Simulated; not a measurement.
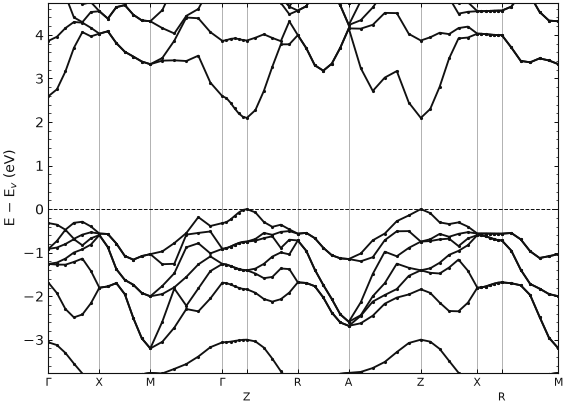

Band structure. Energies are counted from the top of the valence band. The path runs straight from each named point to the next. The path has few k points, so lines between them are rough.

Which Bravais lattice do the labels of the path belong to?

Answer. A primitive tetragonal lattice: the path Γ–X–M–Γ–Z–R–A–Z–X–R–M runs through the special points of its Brillouin zone.

System: PbIF, space group P4/nmm, 6 atoms in the cell.

```xyz
6
Lattice="4.1949 0.0000 0.0000 0.0000 4.1949 0.0000 0.0000 0.0000 8.7118" Properties=species:S:1:pos:R:3 pbc="T T T"
Pb    1.0487    1.0487    1.4280
Pb    3.1462    3.1462    7.2837
I     1.0487    1.0487    5.7756
I     3.1462    3.1462    2.9361
F     3.1462    1.0487    0.0000
F     1.0487    3.1462    0.0000
```

Level of theory: DFT with r2SCAN, PAW plane waves, no spin polarisation, 6×6×3 k mesh, Fermi-Dirac smearing of 0.1 eV.

Is there a gap? Give its size, its kind and where the band edges lie.

Answer. The material is gapped. The gap along this path is 2.09 eV and direct: both edges lie at Z.

How much do the top valence band and the lowest conduction band disperse along the path?

Answer. The top valence band spans 1.2 eV and the lowest conduction band 2.1 eV.

How many bands meet at the valence-band top?

Answer. The top valence level at Z is a single band, not degenerate (spin aside).

What are the direct gaps at A, Γ and X?

Answer. The direct gaps are 5.29 eV at A, 2.91 eV at Γ and 4.59 eV at X.

Spin-orbit coupling is left out, which matters for Pb and I.

Cost: the run behind this (6 atoms in its input) took 41 s (wall time) on one thread (processor not recorded). The program was a development build.
